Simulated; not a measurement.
# Ca_La in LaVO4 (I4_1/amd), charge 0, part 2 of 3

Wanted: the geometry of Ca_La at charge 0 in LaVO4 (I4_1/amd), and the states that it brings. We take a cell of 24 host atoms with 1 La taken out and 1 Ca put in.

Plane-wave PAW DFT, LDA; relaxation and single points of a defect supercell.

So far: The starting structure; Relaxation, LDA.

### Step 2. Relaxation, LDA (continued)

Level of this step: plane-wave PAW DFT, LDA; relaxation of all atoms of a defect supercell; PAW set soft_1.

Step by step:

```tsv
step	energy less that of the first step (eV)	largest force component (eV/Å)
1	0.0000	1.6084
2	-0.1187	0.7642
3	-0.1576	0.4686
4	-0.1659	0.0837
5	-0.1661	0.0656
6	-0.1669	0.0146
```

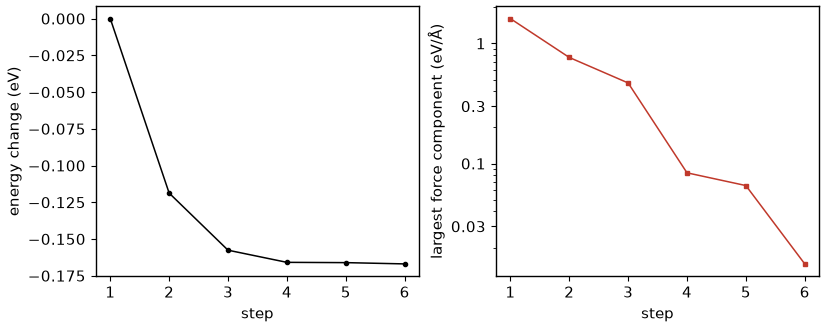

Energy and largest force along the relaxation.

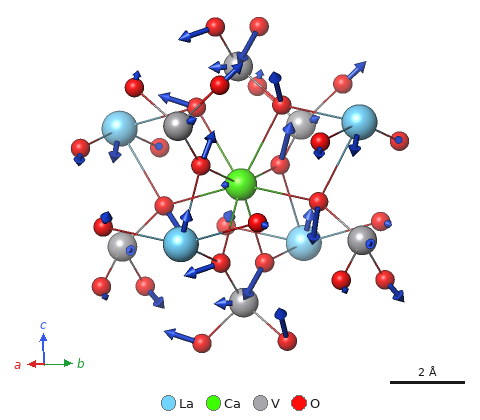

Displacements in the relaxation from the typed sites near the centre, exaggerated, the mean shift taken out; the longest in the cell stands for 0.04 Å.

The atoms that moved most (Å, from the sites as typed, ahead of the random displacement, the mean shift of all atoms taken out):

```tsv
atom	dx	dy	dz	length
O20	-0.022	-0.018	-0.035	0.045
O13	0.018	0.020	0.034	0.044
O10	0.031	0.009	0.027	0.042
O23	-0.011	-0.025	-0.029	0.040
O18	0.023	-0.020	-0.009	0.032
O16	0.015	-0.025	0.010	0.031
O12	-0.011	0.006	0.026	0.029
O22	-0.010	0.012	-0.024	0.029
```

Final coordinates:

```xyz
24
Lattice="7.3538 0.0000 0.0000 0.0000 7.3538 0.0000 0.0000 0.0000 6.4433" Properties=species:S:1:pos:R:3 pbc="T T T"
La   -0.0182    0.0128    0.0043
Ca    3.6752    3.6734    3.2263
La    0.0004    3.6886    1.6365
La    3.6625   -0.0065    4.8167
V    -0.0066    3.6891    4.8406
V     3.6579    0.0023    1.6130
V    -0.0096    0.0060    3.2259
V     3.6822    3.6658    0.0043
O     0.0017    1.3197    2.1528
O     3.7005    4.9970    5.3914
O     2.3444    0.0088    0.5156
O     6.0262    3.6850    3.7800
O     1.3199    3.6993    3.7882
O     4.9761    0.0033    0.5256
O    -0.0045    6.0544    2.1409
O     3.6844    2.3450    5.3747
O     1.2962   -0.0014    4.3107
O     5.0019    3.6585    1.0789
O    -0.0071    2.3723    5.9297
O     3.6477    6.0288    2.6644
O    -0.0139    5.0039    5.9366
O     3.6599    1.3226    2.6748
O     2.3500    3.6538    1.0587
O     6.0306   -0.0030    4.2989
```

The largest force component ends at 0.0146 eV/Å, within the tolerance of 0.02 eV/Å. The energy fell by 0.17 eV, counted from the randomly displaced start.

Neighbours of Ca2 at the end:

```tsv
atom	distance (Å)
O22	2.415
O12	2.415
O13	2.422
O20	2.422
O18	2.524
O16	2.526
O10	2.538
O23	2.541
```

### Step 3. Single point on the relaxed structure

Defect states can disperse in a cell of this size, so the energy is taken again at a 2×2×2 shifted mesh, on the relaxed structure. This run also reports how far each state near the gap is spread, and the spin density at the nuclei.

The sampling is now a 2×2×2 shifted mesh.

q0_M1.point/input.yaml reads:

```yaml
crystal:
  checkpoint: "../q0_M1.relax.run"
  host: checkpoint
basis:
  ecutwfc: 420
  xc_grid: 2
hamiltonian:
  xc: lda
  pseudopotentials: { kind: paw, paw: { folder: soft_1 }, xc_functional: pbe }
kpoints:
  mp_grid: { grid: [2, 2, 2], shift: [0.5, 0.5, 0.5] }
magnetization:
  spin_polarized: true
  initial_magnetization: 1
  spin_locking: { lock_magnetization: hard }
scf:
  occupations: { method: fermi_dirac, width: 0.01 }
  max_iter: 80
output:
  forces: true
  eigenvalues: true
  charged_corrections:
    epsilon: [3.93, 3.93, 4.89]
    static_epsilon: [10.92, 10.92, 15.62]
    defect_position: [0.5, 0.5, 0.5]
  eigenstates: { localisation: true }
  populations: true
  efg: {}
  band_densities: [{ bands: [v1, v1] }, { bands: [c1, c1] }]
  write_density: true
  write_potential: true
  volumetric_format: npy
checkpoint:
  write: "../q0_M1.point.run"
  compress: false
  write_wavefunctions: false
  write_every: 100000
```

Started as:

```sh
$ dft run input.yaml --threads 8 --pin off --max-ram 15073MiB --backend cpu --events-out ev --progress --plain --runs-dir out
```

Numbers of over 12 decimals in the logs are rounded to 6 here.

Output:

```text
[...]
Warning: where an SCF of this run starts from atoms to list the orders of its open shells, La (sites 0, 2, 3, from 0) starts with 0.12 μB on its 4f shell, in the place of the 0.04 μB that the deck gives it: an open f shell starts with all that it can hold by [...]
crystal.checkpoint: the structure is that of <dir>, a `relax` run, at its step 6: its result, under lda at a charge of 0 e; 24 atoms read, 0 with a starting moment; no density is read with it (checkpoint.read); crystal.structure_sha256 for this input is
La: projections on atomic orbitals take those of the free atom [Kr 4d10] 4f0 5s2 5p6 5d1 6s2, of charge +0.00 (hamiltonian.pseudopotentials.projection_atoms); the dataset's partial waves leave at most 1.9e-5 of an orbital's norm unspanned inside its sphere
La: output.efg is read without spin–orbit coupling, which moves field gradients at and beside such atoms by some per cent and up to a factor of two; PAW files take it under magnetization.noncollinear and magnetization.spin_orbit
[...]
Crystal: 24 atoms, lattice volume = 348.449 Å³
Basis set: ecut = 420 eV, 6893 PW (Γ), exchange–correlation on 100×100×90 points (8 copies of the dense FFT grid, shifted against one another)
Bands: 120, of which v1, the nominal top of the filled ones, is band 96 counted from 1 (95 counted from 0)
Symmetry: 1 space group operations
[...]
k-points: 4 of 8 (time reversal used)
[...]
Starting moments: Σ|m| = 1 μB on 24 of 24 sites
[...]
SCF iter   1: F=—  HF=-40332.760389 eV  |F-HF|=—  |Δ(HF+E_count)|=         —  Δρ=4.73e-2 (↑4.00e-2 ↓4.73e-2)  dr2=4.50e1  dr2_m=9.73e-2  M=1.000 μB ∫|m|=1.048 μB  β_m=0.30  ethr=3.10e-3  ⟨swp⟩=7.0  Hψ=3560  notcnv=0
[...]
SCF iter  15: F=-40356.302933 eV  HF=-40356.302933 eV  |F-HF|=4.45e-9  |Δ(HF+E_count)|=   4.47e-9  Δρ=7.51e-7 (↑5.73e-7 ↓7.51e-7)  dr2=5.97e-9  dr2_m=1.48e-10  M=1.000 μB ∫|m|=1.280 μB  ethr=1.10e-11  ⟨swp⟩=20.0  Hψ=7652  notcnv=0
SCF 1 converged in 15 iterations: F = -40356.302933 eV  dr2 = 5.97e-9
[...]
SCF converged after 15 iterations
[...]
Magnetization: 1.0000 μB (96.0000 up, 95.0000 down)
Absolute magnetization: 1.2803 μB (∫|ρ↑−ρ↓|, with the PAW one-centre terms)
[...]
Per-site moments (μB) at R_I (Å): [(-0.00158687, 0.996499), (-0.00194348, 0.996048), (-0.00214181, 0.997316), [... 21 left out ...]
Free energy (F): -40356.302933 eV
[...]
Internal energy: -40356.301298 eV  (E = F + TS)
E sigma→0 (E₀):  -40356.302116 eV
Entropy (-TS):   -0.001635 eV (-0.068 meV/atom)
Fermi energy:    5.251341 (↑ 6.970948, ↓ 5.251341) eV
[...]
--- Forces (eV/Å), atoms counted from 1 ---
  atom   1  La     0.02143087    -0.01386042     0.00093609
  atom   2  Ca     0.00448742    -0.00754059     0.00041638
  [... 5 atoms left out ...]
  atom   8  V      0.06546545    -0.05835521    -0.00333365
  [... 1 atom left out ...]
  atom  10  O     -0.05376971     0.01781980    -0.01882028
  [... 1 atom left out ...]
  atom  12  O      0.02507206     0.00280150     0.01775365
  atom  13  O      0.02040837    -0.02071026    -0.01540581
  [... 2 atoms left out ...]
  atom  16  O     -0.00847748     0.03921126     0.02160893
  [... 1 atom left out ...]
  atom  18  O     -0.03529636     0.01282298    -0.02020308
  [... 1 atom left out ...]
  atom  20  O      0.02550403    -0.01975342     0.01433265
  [... 1 atom left out ...]
  atom  22  O      0.00421425    -0.02995031    -0.02709846
  atom  23  O     -0.02191844     0.05218310     0.02649655
  [... 1 atom left out ...]
  max |Σ_I F_I| component: 4.96e-6 eV/Å
--- PAW observables at the nuclei: V_zz in 10²¹ V/m², potentials from the cell's mean, atoms counted from 1 ---
  [... 2 lines on atoms farther from the defect left out ...]
  atom   2  Ca V_zz =    +0.873826   η = 0.0727   by run symmetry: allowed
            electrostatic potential = -2215.709171 V   contact ρ = 41375.126694 e/Å³   contact ρ_s (e/Å³): all electrons -0.026434, valence -0.028419
  [... 10 lines on atoms farther from the defect left out ...]
  atom   8  V  V_zz =    -4.103973   η = 0.1002   by run symmetry: allowed
[...]
atom  10  O  V_zz =    +2.226167   η = 0.8270   by run symmetry: allowed
[...]
atom  12  O  V_zz =    -1.045519   η = 0.8977   by run symmetry: allowed
[...]
atom  13  O  V_zz =    -1.029274   η = 0.8644   by run symmetry: allowed
[...]
atom  16  O  V_zz =    +2.303075   η = 0.8309   by run symmetry: allowed
[...]
atom  18  O  V_zz =    +2.295567   η = 0.8382   by run symmetry: allowed
[...]
atom  20  O  V_zz =    -1.028549   η = 0.8671   by run symmetry: allowed
[...]
atom  22  O  V_zz =    -1.043027   η = 0.8968   by run symmetry: allowed
[...]
atom  23  O  V_zz =    +2.237598   η = 0.8211   by run symmetry: allowed
[...]
--- Band table (eV; the first three rows and the last of 8) ---
[...]
[... further k-points left out ...]
--- Löwdin populations: 24 sites ---
  site symbol       q [e]    m [muB]
     0     La     10.1558    -0.0079
     1     Ca      8.2845    -0.0014
  [... 5 atoms left out ...]
     7      V     11.6091    -0.0575
  [... 1 atom left out ...]
     9      O      6.5991     0.1273
  [... 1 atom left out ...]
    11      O      6.6312     0.0723
    12      O      6.6320     0.0715
  [... 2 atoms left out ...]
    15      O      6.5996     0.1291
  [... 1 atom left out ...]
    17      O      6.6005     0.1285
  [... 1 atom left out ...]
    19      O      6.6319     0.0716
  [... 1 atom left out ...]
    21      O      6.6312     0.0724
    22      O      6.5983     0.1276
  [... 1 atom left out ...]
  spilling = 0.004064 (of n_electrons = 191.000000)
--- Band densities, each state counted as filled ---
  window                                       electrons  max residual (eV)  cut levels
  bands: [v1, v1]                    1.000000 + 1.000000             2.9e-7           0
  bands: [c1, c1]                    1.000000 + 1.000000             5.8e-5           0
```

Run time: 16 s. Hardware: 8 threads of Arm Neoverse V2, shared host; peak memory 1.8 GiB; 1.9 min of CPU time.

The column dr2 measures how far the density is from self-consistency, as an energy; F and HF (Harris–Foulkes) agree once it is small.

Under LDA at a 2×2×2 shifted mesh the largest force component on this structure is 0.07 eV/Å.

States next to the filling edge at the first k-point, on the run's own zero (eigenstates.tsv). The participation number counts the atoms that a state is spread over, of 24; bands count from 0.

```tsv
spin	band	energy (eV)	occupation	participation	largest share on	share
down	89	4.851	1.00	16.1	O14	0.09
down	90	4.991	1.00	11.8	O12	0.14
down	91	5.013	1.00	14.1	O9	0.09
down	92	5.035	1.00	14.2	O13	0.11
down	93	5.188	1.00	9.6	O16	0.18
down	94	5.205	0.99	9.8	O23	0.16
down	95	5.296	0.01	13.5	O10	0.11
down	96	8.838	0.00	7.3	V7	0.30
down	97	9.172	0.00	3.1	V7	0.55
down	98	9.255	0.00	8.6	V7	0.23
down	99	9.306	0.00	6.2	V6	0.27
up	90	4.859	1.00	15.6	O11	0.09
up	91	4.920	1.00	14.9	O17	0.09
up	92	4.934	1.00	14.6	O9	0.10
up	93	5.049	1.00	11.5	O16	0.15
up	94	5.073	1.00	11.0	O23	0.14
up	95	5.112	1.00	15.8	O10	0.09
up	96	8.834	0.00	7.3	V7	0.30
up	97	9.169	0.00	3.2	V7	0.54
up	98	9.240	0.00	8.1	V7	0.25
up	99	9.299	0.00	6.0	V6	0.28
up	100	9.335	0.00	6.5	V5	0.26
```

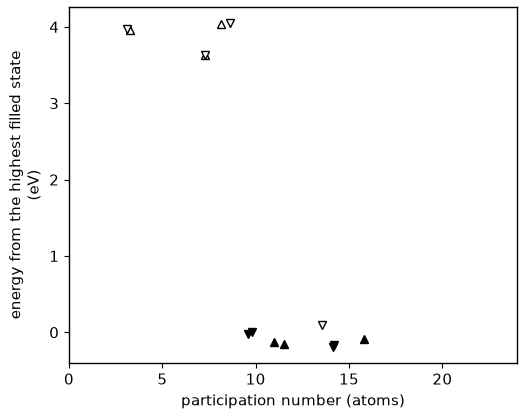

States next to the filling edge at the first k-point: energy against spread. Filled marks are occupied, open marks empty; triangles up and down are the spins.

Under LDA at the first k-point of a 2×2×2 shifted mesh, the highest filled state is spin down, spread over 10 of 24 atoms, and the lowest empty one, 0.09 eV above it, is spin down, spread over 14 of 24 atoms.

Löwdin populations of the atoms near the centre, and their excess over far atoms of the same element, which can also hold differences between inequivalent host sites (the log counts sites from 0):

```tsv
atom	distance from the centre (Å)	electrons	excess
Ca2	0.01	8.284	-
O12	2.41	6.631	0.114
O22	2.42	6.631	0.114
O20	2.42	6.632	0.115
O13	2.42	6.632	0.115
O18	2.52	6.600	0.083
O16	2.53	6.600	0.082
O23	2.54	6.598	0.081
```

The largest moments in the atoms' spheres: O16 0.10, O18 0.10, O23 0.10, O10 0.10, O22 0.05, O12 0.05 μB.

Isotropic hyperfine couplings from the contact spin densities (Fermi contact term with core polarisation, no dipolar part), the largest:

```tsv
atom	isotope	distance from the centre (Å)	contact spin density (e/Å³)	A (MHz)
V8	51V	3.22	-0.111	-19.4
V6	51V	4.01	-0.0586	-10.2
V5	51V	4.01	-0.0585	-10.2
La4	139La	4.00	-0.0731	-6.9
La3	139La	4.00	-0.0729	-6.9
La1	139La	6.10	-0.0694	-6.5
V7	51V	5.19	-0.0248	-4.3
O16	17O	2.53	0.0282	-2.5
O23	17O	2.54	0.0282	-2.5
O18	17O	2.52	0.0281	-2.5
```

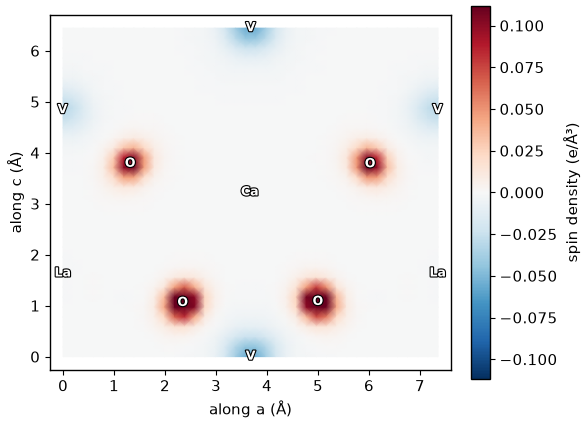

Spin density in the ac plane at fractional y = 0.500, through the centre, with atoms of Ca and La and V and O within 0.45 Å of it.

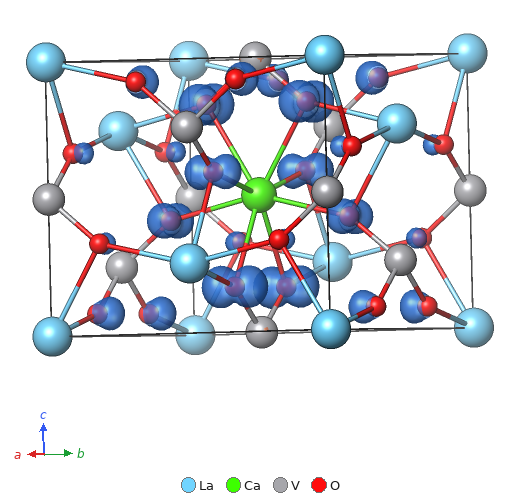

Surfaces of spin density = ±0.034 e/Å³, which hold about 50 % of the integral of its size. The two colours are the two signs.

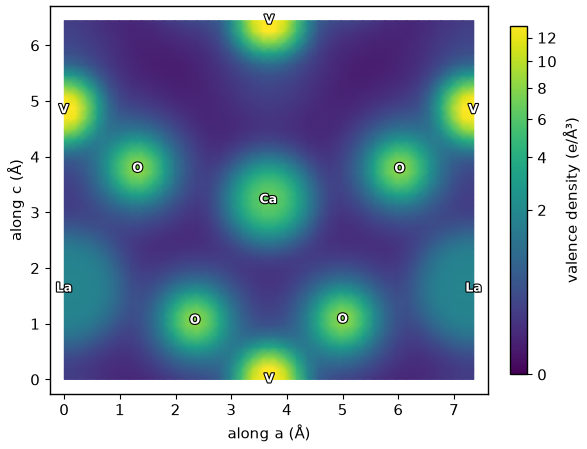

Valence density in the ac plane at fractional y = 0.500, through the centre, with atoms of Ca and La and V and O within 0.45 Å of it. It is the smooth field of the valence electrons, not physical close to the nuclei. The colour scale is stretched toward low values.

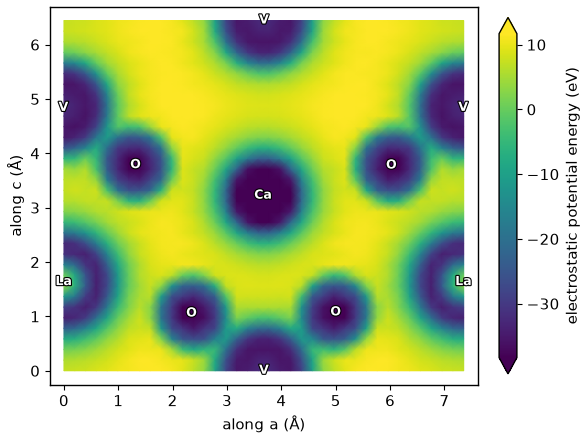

Electrostatic potential energy in the ac plane at fractional y = 0.500, through the centre, with atoms of Ca and La and V and O within 0.45 Å of it. With pseudopotentials it is smooth inside the atoms' cores, unlike the true potential.

[end of part 2 of 3]

[Logs are printed without paths, hosts, clocks, repeated set-up lines and the standing remarks that a program may print on its own settings, such as how far it seeks lower states.]

[Hosts, paths, dates, database ids (printed as entryN), source tags and the programs' standing remarks are cut or masked in the printed files.]

[A defect's name tells the site on which it was built; relaxed atoms can leave that site.]

[For some hosts the program warned that the k-mesh of the response run may be too coarse for force constants and the static dielectric constant; such warnings are not shown here.]
